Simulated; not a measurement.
**TiH+ (quintet): one geometry, many settings**

Aim: run TiH+ (quintet) at one geometry under a spread of methods and options, and see what each costs and gives.

Computed with an electronic-structure code, Gaussian basis. Level: the settings change from run to run.

32 further runs of the same task are left out: 12 for a known fault of the program, 12 that didn't finish, 8 set aside as unsound or not needed.

## Step 1: The geometry

The geometry is a PBE0/def2-TZVP stationary point (not a proven minimum) of the parent state, kept for this charge and spin.

2 atoms, charge 1, spin multiplicity 5.

Atoms are counted from 1 here; the program's logs count them from 0.

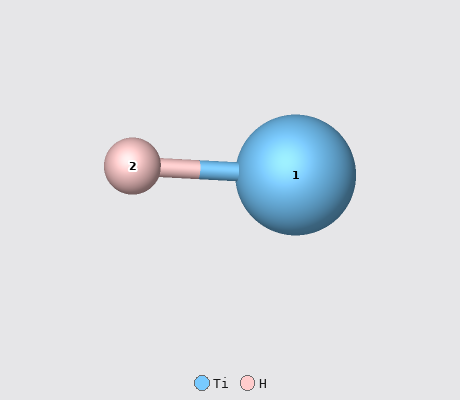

The geometry (titanium blue, hydrogen pink); atoms are numbered from 1 in the order of the file.

## Step 2: CASSCF(8,6)/def2-mTZVP

Contents of in.yaml:

```yaml
crystal:
  periodic: [false, false, false]
  atoms:
    - {symbol: Ti, position_ang: [0.000000, 0.000000, 0.000000]}
    - {symbol: H, position_ang: [0.000000, 0.000000, 1.753968]}
basis:
  gaussian: {orbitals: def2-mTZVP}
total_charge: 1
magnetization: {spin_polarized: false, initial_magnetization: 4}
correlation: {active_space: {window: {electrons: 8, orbitals: 6}}}
accuracy: high
```

Started as:

```console
$ dft run in.yaml --threads 1 --pin off --events-out ev --progress --plain --max-ram 2393MiB
```

The program printed, cut to the lines that bear on the results:

```text
Functional definition: HF
  name "HF"
  cite "Fock, Z. Phys. 61, 126 (1930) doi:10.1007/BF01340294"
  parent pbe
[...]
651 factors; integrals over basis functions are off by at most 3.9e-9 eV
[...]
mean field -23093.09482163 eV, -848.6555816330 hartree, gradient 1.4e-8 eV, S^2 6.000000; 26 other end points of the search recorded, 0 dependent functions left out
reference -23093.09482163 eV, -848.6555816330 hartree; 13, 9 occupied and 23, 27 virtual orbitals, 651 factors
state -23093.13416206 eV, -848.6570273672 hartree
Total energy: -23093.13416206 eV, -848.6570273672 hartree
```

It took 17 s on 1 thread of Arm Neoverse V2, shared host.

From the report: 15 determinants; active occupations 2.00, 2.00, 1.00, 1.00, 1.00, 1.00.

## Step 3: MP2 on ROHF/cc-pVDZ

Contents of in.yaml:

```yaml
crystal:
  periodic: [false, false, false]
  atoms:
    - {symbol: Ti, position_ang: [0.000000, 0.000000, 0.000000]}
    - {symbol: H, position_ang: [0.000000, 0.000000, 1.753968]}
basis:
  gaussian: {orbitals: cc-pVDZ}
total_charge: 1
magnetization: {spin_polarized: false, initial_magnetization: 4}
hamiltonian: {pseudopotentials: {relativity: scalar}}
correlation: {method: mp2, electrons: valence}
```

Launched as before.

The program printed, cut to the lines that bear on the results:

```text
Functional definition: HF
  name "HF"
  cite "Fock, Z. Phys. 61, 126 (1930) doi:10.1007/BF01340294"
  parent pbe
[...]
505 factors; integrals over basis functions are off by at most 7.8e-4 eV
[...]
mean field -23193.88440418 eV, -852.3595304742 hartree, gradient 3.0e-6 eV, S^2 6.000000; 29 other end points of the search recorded, 0 dependent functions left out
[...]
5 core orbitals not correlated: weight in the atoms' cores, before any rotation towards them, 1.000 or more for the frozen orbitals, at most 0.000 for the correlated occupied ones
reference -23193.88440418 eV, -852.3595304742 hartree; 8, 4 occupied and 35, 39 virtual orbitals, 505 factors
second order -4.55739134 eV of doubles, -0.06385347 eV of singles
Total energy: -23198.50564899 eV, -852.5293580885 hartree
Relativity: scalar
```

It took 6.5 s on 1 thread of Arm Neoverse V2, shared host.

## Step 4: CCSDT(Q)/6-31G*

Contents of in.yaml:

```yaml
crystal:
  periodic: [false, false, false]
  atoms:
    - {symbol: Ti, position_ang: [0.000000, 0.000000, 0.000000]}
    - {symbol: H, position_ang: [0.000000, 0.000000, 1.753968]}
basis:
  gaussian: {orbitals: "6-31G*"}
total_charge: 1
magnetization: {spin_polarized: false, initial_magnetization: 4}
hamiltonian: {xc: {name: PBE0}}
correlation: {method: ccsdt_q, electrons: outside_noble_gas}
```

Same command.

The program printed, cut to the lines that bear on the results:

```text
Functional definition: PBE0
  name "PBE0"
  cite "Adamo & Barone, J. Chem. Phys. 110, 6158 (1999) doi:10.1063/1.478522"
  cite "Perdew, Burke & Ernzerhof, Phys. Rev. Lett. 77, 3865 (1996) doi:10.1103/PhysRevLett.77.3865"
  parent pbe
[...]
656 factors; integrals over basis functions are off by at most 1.2e-7 eV
[...]
mean field -23111.49828076 eV, -849.3318962819 hartree, gradient 6.7e-6 eV, S^2 6.000000; 11 other end points of the search recorded, 0 dependent functions left out
[...]
9 core orbitals not correlated: weight in the atoms' cores, before any rotation towards them, 0.999 or more for the frozen orbitals, at most 0.001 for the correlated occupied ones
reference -23091.00417204 eV, -848.5787516777 hartree; 4, 0 occupied and 25, 29 virtual orbitals, 656 factors
second order -0.47604272 eV of doubles, -0.05150872 eV of singles
cycle   1  -0.63204310 eV  change   -1.0e-1 eV  update   2.6e-2
[...]
cycle  43  -0.69981370 eV  change   -5.1e-8 eV  update   1.3e-7
perturbative correction -0.00018776 eV, -0.0000069001 hartree
Total energy: -23091.70417350 eV, -848.6044762570 hartree
```

Run time: 19 s. Hardware: 1 thread of Arm Neoverse V2, shared host.

From the report: correlation -0.7000 eV; T1 0.040; largest double amplitude 0.33. The orbitals are Kohn-Sham ones, so correlation energy and T1 don't compare with those on Hartree-Fock orbitals.

## Step 5: All runs side by side

```
                               level         correlated  functions  energy (eV)   time
              CASSCF(8,6)/def2-mTZVP                            36  -23093.1342   17 s
MP2 on ROHF/cc-pVDZ (relativity set)            valence         48  -23198.5056  6.5 s
  CCSDT(Q)/6-31G* (on PBE0 orbitals)  outside noble gas         38  -23091.7042   19 s
```

## Step 6: What came out

| quantity | value |
| --- | --- |
| runs | 3 |
| quickest | MP2 on ROHF/cc-pVDZ (relativity set), 6.5 s |
| slowest | CCSDT(Q)/6-31G* (on PBE0 orbitals), 19 s |

In words: Total energies in different bases, with other cores or another treatment of relativity can't be set against each other. CCSDT(Q)/6-31G* (on PBE0 orbitals) took 3 times as long as MP2 on ROHF/cc-pVDZ (relativity set); the jobs differ in more than the method.
